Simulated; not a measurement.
# Charge state −1 of Pt_B in BP (F-43m), part 2 of 2

Wanted: the geometry of Pt_B at charge −1 in BP (F-43m), and the states that it brings. We take a cell of 54 host atoms with 1 B taken out and 1 Pt put in.

Plane-wave PAW DFT, r2SCAN and PBEsol; relaxation and single points of a defect supercell at fixed charge in a uniform background.

So far: The starting structure; Relaxing the atoms, r2SCAN.

### 3. Single point on the relaxed structure

Level of this step: plane-wave PAW DFT, r2SCAN; single point of a charged defect supercell on the structure relaxed with r2SCAN; PAW set soft_1.

This run also reports how far each state near the gap is spread.

The input, qm1.point/input.yaml:

```yaml
crystal:
  checkpoint: "../qm1.relax.run"
  host: checkpoint
total_charge: -1
basis:
  ecutwfc: 500
  xc_grid: 2
hamiltonian:
  xc: r2scan
  pseudopotentials: { kind: paw, paw: { folder: soft_1 } }
kpoints:
  mp_grid: { grid: [2, 2, 2], shift: [0.5, 0.5, 0.5] }
scf:
  occupations: { method: fixed }
  max_iter: 80
output:
  forces: true
  eigenvalues: true
  charged_corrections:
    epsilon: 9.31
    static_epsilon: 9.42
    defect_position: [0.666667, 0.333333, 0.666667]
  eigenstates: { localisation: true }
  populations: true
  band_densities: [{ bands: [v1, v1] }, { bands: [c1, c1] }]
  write_density: true
  write_potential: true
  volumetric_format: npy
checkpoint:
  read: "../qm1.relax.run"
  write: "../qm1.point.run"
  compress: false
  write_wavefunctions: false
  write_every: 100000
```

The run is started by

```sh
$ dft run input.yaml --threads 4 --pin off --max-ram 7536MiB --backend cpu --events-out ev --progress --plain --runs-dir out
```

Numbers of over 12 decimals in the logs are rounded to 6 here.

What it wrote:

```text
[...]
crystal.checkpoint: the structure is that of <dir>, a `relax` run, at its step 10: its result, under r2scan at a charge of -1 e; 54 atoms read, 0 with a starting moment; crystal.structure_sha256 for this input is
[...]
Crystal: 54 atoms, lattice volume = 630.129 Å³
Basis set: ecut = 500 eV, 16049 PW (Γ), exchange–correlation on 144×144×144 points (8 copies of the dense FFT grid, shifted against one another)
Bands: 170, of which v1, the nominal top of the filled ones, is band 116 counted from 1 (115 counted from 0)
Symmetry: 1 space group operations
[...]
k-points: 4 of 8 (time reversal used)
[...]
Stability of the state it starts from, as read at its close in the unpolarized treatment: not read negative (Ritz values of 1 − χ₀K, real part plus size of imaginary part, from 1.0 to 1.4, by its mixing steps under no symmetry)
[...]
SCF iter   1: F=—  HF=-37117.885446 eV  |F-HF|=—  |Δ(HF+E_count)|=         —  Δρ=9.95e-7  dr2=5.29e-9  dr2_τ=3.00e-10  ethr=7.22e-12  ⟨swp⟩=3.0  Hψ=1610  notcnv=0
[...]
SCF iter   2: F=-37117.885446 eV  HF=-37117.885446 eV  |F-HF|=8.08e-10  |Δ(HF+E_count)|=   1.31e-9  Δρ=6.02e-7  dr2=2.00e-9  dr2_τ=7.57e-11  ethr=2.28e-12  ⟨swp⟩=8.5  Hψ=3123  notcnv=0
SCF 1 converged in 2 iterations: F = -37117.885446 eV  dr2 = 2.00e-9
[...]
SCF converged after 2 iterations
Free energy (F): -37117.885446 eV
[...]
Internal energy: -37117.885446 eV  (E = F + TS)
E sigma→0 (E₀):  -37117.885446 eV
Fermi energy:    11.273754 eV
[...]
--- Forces (eV/Å), atoms counted from 1 ---
  atom   1  B      0.00017961     0.00067300    -0.00047872
  atom   2  P      0.00066700     0.00193885    -0.00394778
  [... 2 atoms left out ...]
  atom   5  B     -0.00195326     0.00025464     0.00088605
  [... 3 atoms left out ...]
  atom   9  B     -0.00082027     0.00015293    -0.00067628
  [... 12 atoms left out ...]
  atom  22  P     -0.00141297     0.00107982     0.00333384
  [... 1 atom left out ...]
  atom  24  P      0.00030837    -0.00044697     0.00360075
  atom  25  B      0.00064128     0.00026953     0.00022940
  [... 2 atoms left out ...]
  atom  28  P      0.00103184     0.00033428     0.00008078
  [... 8 atoms left out ...]
  atom  37  B     -0.00175203     0.00029427     0.00069031
  [... 2 atoms left out ...]
  atom  40  P     -0.00349789     0.00333585     0.00112530
  [... 2 atoms left out ...]
  atom  43  B      0.00085490     0.00042520    -0.00085482
  [... 3 atoms left out ...]
  atom  47  Pt    -0.00154264    -0.00527476    -0.00000162
  [... 7 atoms left out ...]
  max |Σ_I F_I| component: 6.44e-3 eV/Å
--- Charged-cell corrections in eV (Makov–Payne, q = -1.000 e, ε = 9.310 of the electrons, 9.420 with the ions) ---
[...]
E_corr1          = +0.260537  (monopole, q²α_M/2εL)
  F Makov-Payne    = n/a  (the rows are of the electrons' constant alone; dft place-levels tells what screens the charge)
[...]
--- Band table (eV) ---
[...]
[... further k-points left out ...]
--- Löwdin populations: 54 sites ---
  site symbol       q [e]
     0      B      3.6480
     1      P      4.3087
  [... 2 atoms left out ...]
     4      B      3.6743
  [... 3 atoms left out ...]
     8      B      3.6651
  [... 12 atoms left out ...]
    21      P      4.6774
  [... 1 atom left out ...]
    23      P      4.4399
    24      B      3.6652
  [... 2 atoms left out ...]
    27      P      4.5394
  [... 8 atoms left out ...]
    36      B      3.6744
  [... 2 atoms left out ...]
    39      P      4.4389
  [... 2 atoms left out ...]
    42      B      3.6875
  [... 3 atoms left out ...]
    46     Pt     17.6222
  [... 7 atoms left out ...]
  spilling = 0.009365 (of n_electrons = 232.000000)
--- Band densities, each state counted as filled ---
  window                                       electrons  max residual (eV)  cut levels
  bands: [v1, v1]                               2.000000             3.3e-9           0
  bands: [c1, c1]                               2.000000             1.7e-5           0
```

It took 23 s on 4 threads of Arm Neoverse V2, shared host; peak memory 2.7 GiB.

States next to the filling edge at the first k-point, on the run's own zero (eigenstates.tsv). The participation number counts the atoms that a state is spread over, of 54; bands count from 0.

```
spin  band  energy (eV)  occupation  participation  largest share on  share
both   110        8.411        2.00           43.6               P22   0.04
both   111        8.438        2.00           48.1               B21   0.03
both   112        9.126        2.00           45.6               B27   0.03
both   113        9.134        2.00           45.8                B1   0.03
both   114       10.472        2.00            9.6              Pt47   0.22
both   115       11.274        2.00           12.6              Pt47   0.19
both   116       11.403        0.00           15.0              Pt47   0.18
both   117       11.585        0.00           51.2               P16   0.03
both   118       11.604        0.00           42.3              Pt47   0.07
both   119       11.619        0.00           50.0              Pt47   0.04
both   120       11.822        0.00           46.0               P46   0.03
```

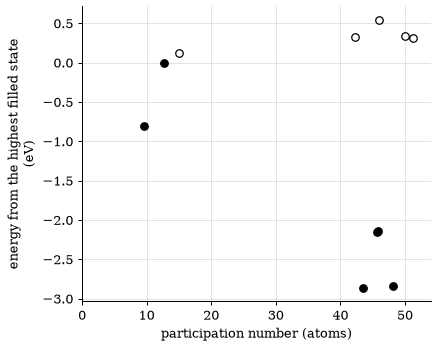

States next to the filling edge at the first k-point: energy against spread. Filled marks are occupied, open marks empty.

Valence electrons by atom (Löwdin), nearest atoms first, with the excess over far atoms of the same element, which can also hold differences between inequivalent host sites (the log counts sites from 0):

```
atom  distance from the centre (Å)  electrons  excess
Pt47                          0.14     17.622       -
 P24                          2.12      4.440   0.139
 P40                          2.12      4.439   0.138
 P28                          2.23      4.539   0.239
 P22                          2.31      4.677   0.377
 B25                          3.20      3.665   0.020
  B9                          3.21      3.665   0.020
 B37                          3.22      3.674   0.030
```

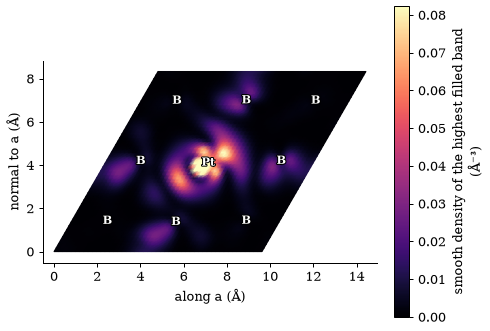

Smooth density of the highest filled band in the ac plane at fractional y = 0.333, through the centre, with atoms of B and Pt within 0.45 Å of it.

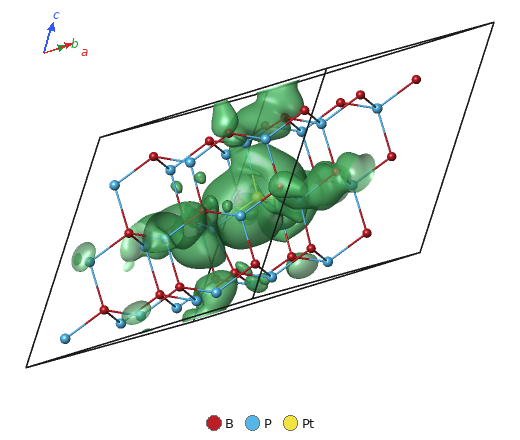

Surface of smooth density of the highest filled band = 0.0065 Å⁻³, which holds about 70 % of the integral of its size.

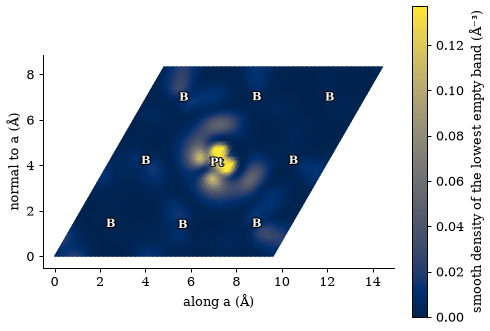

Smooth density of the lowest empty band in the ac plane at fractional y = 0.333, through the centre, with atoms of B and Pt within 0.45 Å of it.

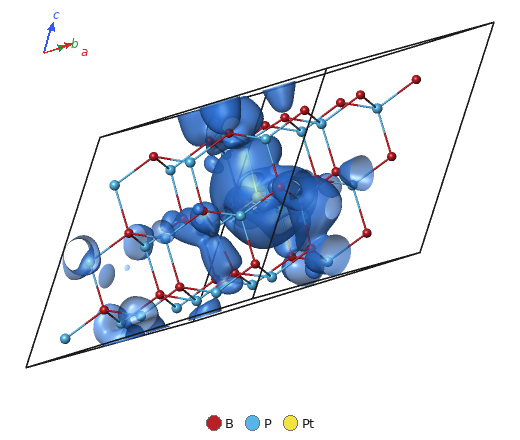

Surface of smooth density of the lowest empty band = 0.0055 Å⁻³, which holds about 70 % of the integral of its size.

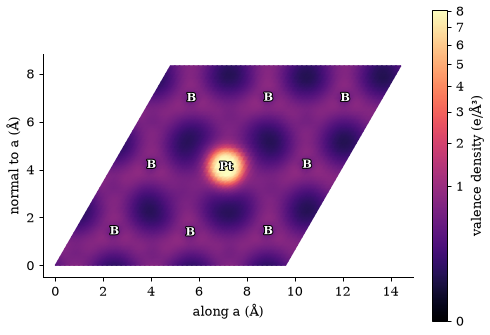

Valence density in the ac plane at fractional y = 0.333, through the centre, with atoms of B and Pt within 0.45 Å of it. It is the smooth field of the valence electrons, not physical close to the nuclei. The colour scale is stretched toward low values.

### 4. Single point, PBEsol

PBEsol on the same structure is run to see how far the result rests on the functional, though not on the errors that semilocal functionals share.

The input, qm1.pbesol/input.yaml:

```yaml
crystal:
  checkpoint: "../qm1.relax.run"
  host: checkpoint
total_charge: -1
basis:
  ecutwfc: 420
  xc_grid: 2
hamiltonian:
  xc: pbesol
  pseudopotentials: { kind: paw, paw: { folder: soft_1 }, xc_functional: pbe }
kpoints:
  mp_grid: { grid: [2, 2, 2], shift: [0.5, 0.5, 0.5] }
scf:
  occupations: { method: fermi_dirac, width: 0.01 }
  max_iter: 80
output:
  forces: true
  eigenvalues: true
  charged_corrections:
    epsilon: 9.31
    static_epsilon: 9.42
    defect_position: [0.666667, 0.333333, 0.666667]
checkpoint:
  write: "../qm1.pbesol.run"
  compress: false
  write_wavefunctions: false
  write_every: 100000
```

What it wrote:

```text
[...]
Crystal: 54 atoms, lattice volume = 630.129 Å³
Basis set: ecut = 420 eV, 12339 PW (Γ), exchange–correlation on 144×144×144 points (8 copies of the dense FFT grid, shifted against one another)
Bands: 170, of which v1, the nominal top of the filled ones, is band 116 counted from 1 (115 counted from 0)
Symmetry: 1 space group operations
[...]
k-points: 4 of 8 (time reversal used)
[...]
SCF iter   1: F=—  HF=-36369.834220 eV  |F-HF|=—  |Δ(HF+E_count)|=         —  Δρ=1.04e-1  dr2=1.07e2  ethr=3.10e-3  ⟨swp⟩=8.0  Hψ=3543  notcnv=0  defer=53
[...]
SCF iter   9: F=-36345.916222 eV  HF=-36345.916222 eV  |F-HF|=6.23e-8  |Δ(HF+E_count)|=   4.95e-7  Δρ=2.53e-6  dr2=8.91e-8  ethr=4.31e-11  ⟨swp⟩=17.2  Hψ=5457  notcnv=0
SCF 1 converged in 9 iterations: F = -36345.916222 eV  dr2 = 8.91e-8
[...]
SCF converged after 9 iterations
Free energy (F): -36345.916222 eV
[...]
Internal energy: -36345.909235 eV  (E = F + TS)
E sigma→0 (E₀):  -36345.912728 eV
Entropy (-TS):   -0.006988 eV (-0.129 meV/atom)
Fermi energy:    10.888720 eV
[...]
--- Forces (eV/Å), atoms counted from 1 ---
  atom   1  B      0.00545384    -0.00298194     0.00484131
  atom   2  P      0.00473905    -0.00223583    -0.00221334
  [... 2 atoms left out ...]
  atom   5  B     -0.02479598    -0.00516904    -0.05093637
  [... 3 atoms left out ...]
  atom   9  B      0.00968618     0.03763598    -0.04312764
  [... 12 atoms left out ...]
  atom  22  P     -0.08773639    -0.16688659    -0.08143495
  [... 1 atom left out ...]
  atom  24  P      0.20293345    -0.08156171    -0.10543566
  atom  25  B     -0.04257741     0.03675978     0.01255666
  [... 2 atoms left out ...]
  atom  28  P     -0.05598483    -0.02404630    -0.05529508
  [... 8 atoms left out ...]
  atom  37  B     -0.05236646    -0.00361338    -0.02273100
  [... 2 atoms left out ...]
  atom  40  P     -0.11054408    -0.07914834     0.20300980
  [... 2 atoms left out ...]
  atom  43  B     -0.00986035     0.00506047     0.05668675
  [... 3 atoms left out ...]
  atom  47  Pt    -0.07420325     0.16397367    -0.07102186
  [... 7 atoms left out ...]
  max |Σ_I F_I| component: 2.87e-5 eV/Å
[...]
E_corr1          = +0.260537  (monopole, q²α_M/2εL)
[...]
--- Band table (eV) ---
[...]
[... further k-points left out ...]
```

The job ended after 28 s (4 threads; peak memory 2.2 GiB).

Under PBEsol at a 2×2×2 shifted mesh the largest force component on this structure is 0.20 eV/Å, so it isn't at rest in these settings.

From the caveats of place-levels on the r2SCAN run of this state at a 2×2×2 shifted mesh, each cut to its opening words:

- charge −1: it parts from the run at its places by a charge that spreads by about 1.4 Å along one vector (1.4 Å or more is wide), by its potential at epsilon 9.31, taken [...]
- charge −1: its alignment with the host at atomic sites is doubtful: the mean over the far sites moves by +0.1436 eV from their farther parts to their nearer, more than [...]
- charge −1: filled levels lie above empty ones at the fixed electron count

### 5. Summary of results

| Item | Value |
| --- | --- |
| charge | −1 |
| total moment | none, the run has no spin polarisation |
| energy gained in the first finished relaxation of this state as set up | 5.27 eV, from the randomly displaced start |
| largest displacement from the ideal sites (r2SCAN) | 0.35 Å |
| neighbours of Pt47 (r2SCAN) | P 2.19, P 2.19, P 2.20, P 2.20, B 3.15, B 3.15, B 3.17, B 3.17 Å |
| move of Pt47 off its site | 0.14 Å |
| states at the filling edge | highest filled above lowest empty |

At charge −1 the cell relaxes by 5.27 eV from its start (a figure that depends in part on that start) in its first finished relaxation; after the last one (r2SCAN) atoms stand up to 0.35 Å from the ideal sites. place-levels (r2SCAN) holds charge −1 at 0 μB (lowest) and 2 μB (0.02 eV over the lowest), and puts (0/−1) at 1.39 eV above the valence top, with a gap of 1.41 eV. The energy fell by 5.267 eV from the randomly displaced start; against the sites as typed, P22 ends farthest off, by 0.35 Å, once the mean shift is taken out. Against a neutral run at the same places, place-levels reads the difference in charge as wide (1.37 Å where it is widest against the cell, wide from 1.36 Å); the carrier so read can be that of either run. Under r2SCAN at a 2×2×2 shifted mesh, the highest filled level lies above the lowest empty one, over k-points or spin channels, which fixed occupations don't describe. Under PBEsol at a 2×2×2 shifted mesh, the place-levels run that reads this state adds a band-filling term of -0.06 eV, which it does where it finds carriers beyond a band edge of the host. Limits: r2SCAN makes the gap too small and tends to spread out bound carriers; spin–orbit coupling, which can matter with heavy atoms, is left out.

[Logs are printed without paths, hosts, clocks, repeated set-up lines and the standing remarks that a program may print on its own settings, such as how far it seeks lower states.]

[Hosts, paths, dates, database ids (printed as entryN), source tags and the programs' standing remarks are cut or masked in the printed files.]

[A defect's name tells the site on which it was built; relaxed atoms can leave that site.]

[For some hosts the program warned that the k-mesh of the response run may be too coarse for force constants and the static dielectric constant; such warnings are not shown here.]
